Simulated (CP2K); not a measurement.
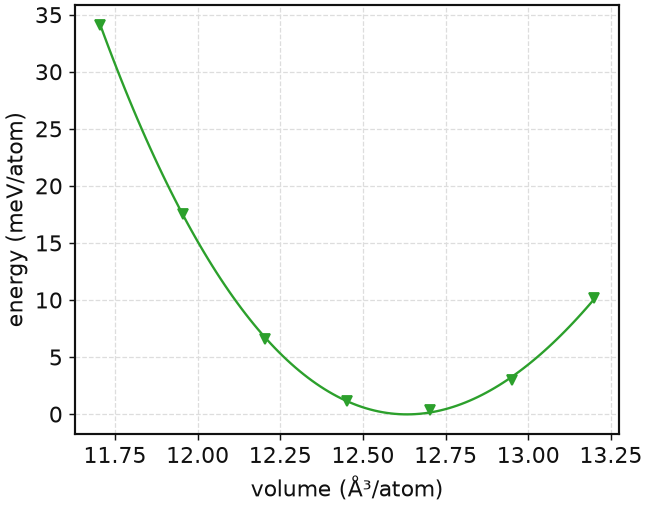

The figure shows the energy against volume for AlNi, space group C2/m (No. 12).

The given structure:
```cif
data_structure
_symmetry_space_group_name_H-M 'P 1'
_symmetry_Int_Tables_number 1
_cell_length_a 2.6904
_cell_length_b 2.6904
_cell_length_c 4.1111
_cell_angle_alpha 106.389
_cell_angle_beta 106.389
_cell_angle_gamma 62.449
_cell_volume 24.90
loop_
_atom_site_label
_atom_site_type_symbol
_atom_site_fract_x
_atom_site_fract_y
_atom_site_fract_z
_atom_site_occupancy
Ni1 Ni 0.50000 0.50000 0.50000 1
Al1 Al 0.00000 0.00000 0.00000 1
```

How it was computed, with CP2K 2026.2: DFT in Gaussian orbitals with a plane-wave density, collinear spins; energies at scaled volumes of the given cell, shape and fractions fixed, counted from the fit's minimum, third-order Birch-Murnaghan fit. Level: PBE, collinear spin.

```
         setting                                                                                                                        value
          k mesh                                                                                                                      11×11×7
     occupations                                                                                                                  Fermi–Dirac
  smearing width                                                                                                                      0.05 eV
      potentials                                                                   GTH PBE with UZH TZVP basis (short range sets on d metals)
  density cutoff                                                                                                                      8163 eV
program settings  ngrids 5, basis sets Ni TZVP-MOLOPT-SR-GTH-q18, basis sets Al TZVP-MOLOPT-PBE-GTH-q3, cutoff ry 600 Ry, rel cutoff ry 60 Ry
```

> How stiff is the solid, and where is its volume at rest?

A third-order Birch–Murnaghan fit gives V0 = 12.63 Å³/atom, B0 = 139 GPa and B′ = 4.8.

Caveats: shape and atomic fractions are frozen while scaling, which makes layered, chain and framework solids too stiff.

The PBE equation of state behind this (2 atoms in its input) took 21 min of wall time on one thread of Arm Neoverse V2. The host was shared with other jobs.
